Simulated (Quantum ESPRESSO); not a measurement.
# Energy along a hop: V_O in HfO₂

An O vacancy in HfO₂ (P2₁/c), in a supercell of 48 atoms. A path for an O atom between two relaxed sites was found by the nudged elastic band method with three images, the highest of which climbs to the saddle (PBEsol, Quantum ESPRESSO). Points are images; the line only guides the eye.

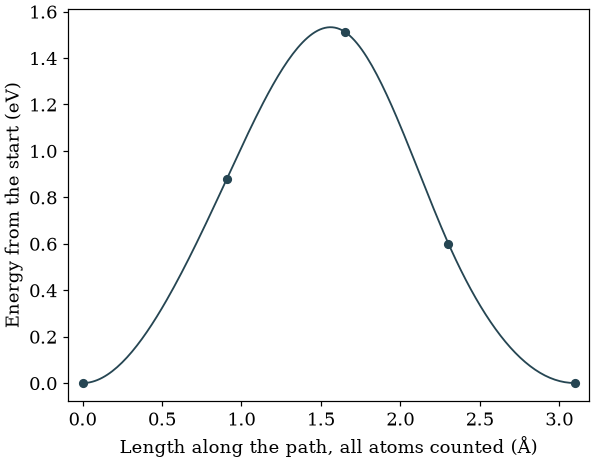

The barrier is 1.51 eV, the same both ways to within 0.01 eV. With an assumed attempt frequency of 10¹³ per second, that means about 2.0 hops per second at 600 K.

Unless a measurement is named, the values are calculated.

Measured cost: 36 min on 4 MPI ranks of Arm Neoverse V1, shared host (Quantum ESPRESSO's neb.x, nudged elastic band, PBEsol, Hf16O31, 47 atoms, cutoff 489.8 eV).

[This study's Quantum ESPRESSO runs used version 7.5.]
